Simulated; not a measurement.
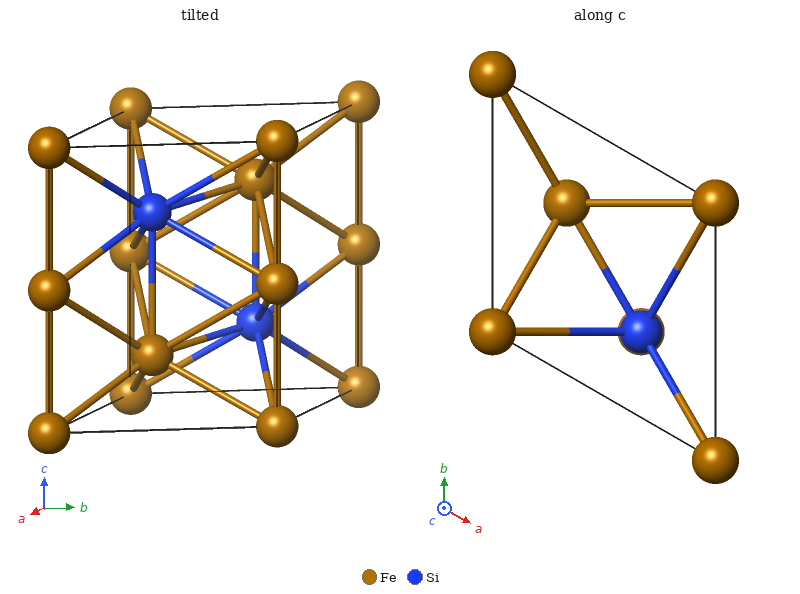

Shown here is a ball-and-stick view of the crystal, taken slightly off an axis and along the c axis. The edges of the conventional unit cell are marked. Cell: a = 4.05 Å, b = 4.05 Å, c = 5.08 Å, α = 90.00°, β = 90.00°, γ = 120.00°.

It goes back to a structure as deposited in the Crystallography Open Database. Earlier steps of the study may have refined or changed the cell and positions. It was the input of a calculation with the program.

Explain the picture.

The formula is Fe2Si. The lattice is primitive hexagonal and the space group P-3m1 (No. 164). Content of the cell: 4 Fe, 2 Si (Z = 2). The neighbours of Si are eleven Fe at about 2.4 to 2.7 Å. Fe takes three kinds of site: 1a with eight Fe and six Si (about 2.5 to 2.6 Å to Fe, 2.7 Å to Si); 1b with eight Fe and six Si (about 2.5 to 2.7 Å to Fe, 2.6 Å to Si); 2d with six Fe and five Si (about 2.6 to 2.7 Å to Fe, 2.4 to 2.5 Å to Si). The bonds build a three-dimensional framework.

Level of theory and settings: DFT PBE, scalar-relativistic, plane waves, PAW, a cutoff energy of 420 eV, a 12×12×8 mesh of k-points, Gaussian smearing of 0.1 eV, collinear spins.

Which atoms carry magnetic moments in this run, and how do they order?

The state reached is ferromagnetic. Sizes: Fe 1.4 to 2.6 μB; net moment 7.1 μB in the run's cell of 6 atoms.

Classify it as metallic or gapped, with the value.

A metal: bands cross the Fermi level.

Does this geometry sit at a stationary point of the energy?

No. The largest force is 0.54 eV/Å, on Fe. The pressure is -12.1 GPa, so the cell would contract.

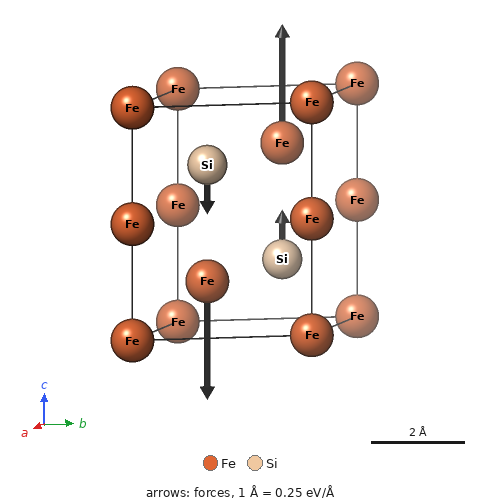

The forces as arrows. The run's cell of 6 atoms is drawn.

Time and hardware: the PBE single point behind this (6 atoms in its input) needed 3.9 min of wall time on one thread of Intel Xeon at 2.5 GHz (Skylake/Cascade Lake), with a peak memory of 0.91 GiB. Launch command: `dft run input.yaml --threads 1 --pin off --max-ram 2560MiB --backend cpu --events-out ev --progress --plain --runs-dir out`. The host was shared, so the time is rough. The program was a development build.
